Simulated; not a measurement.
# Infrared spectrum of WS₂ from first principles

Tungstenite (WS₂, space group R3m, No. 160), with a = 3.131 Å and c = 17.899 Å. Zone-centre modes computed with PBEsol+D4 by linear response (a plane-wave cutoff of 420 eV and 12 × 12 × 12 k-points), at the computed lattice constants. Each line is drawn with a width of 8 cm⁻¹, chosen for the plot; the lines are those of transverse modes, and the longitudinal ones of polar modes lie higher.

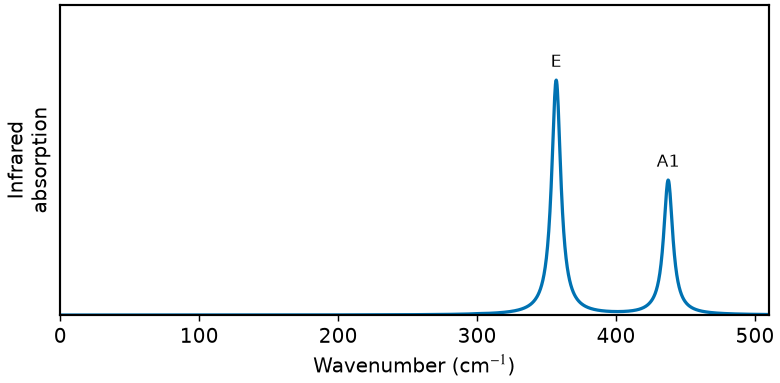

**At which wavenumber is the strongest infrared line?** 356.9 cm⁻¹.

**How many lines does the infrared spectrum show, counting those above 3 % of the strongest?** Two, although there are 6 optical modes at the zone centre.

```
frequency (cm⁻¹)  modes  symmetry  infrared (strongest = 100)
           301.6      2         E                         0.1
           356.9      2         E                         100
           424.9      1        A1                         0.1
           437.5      1        A1                          57
```

Measured cost: 2.4 min on 2 threads of AMD EPYC 9R45 (Zen 5), shared host (DFPT phonons, PBEsol+D4, WS2, 3 atoms, k-mesh 12×12×12, cutoff 420 eV).
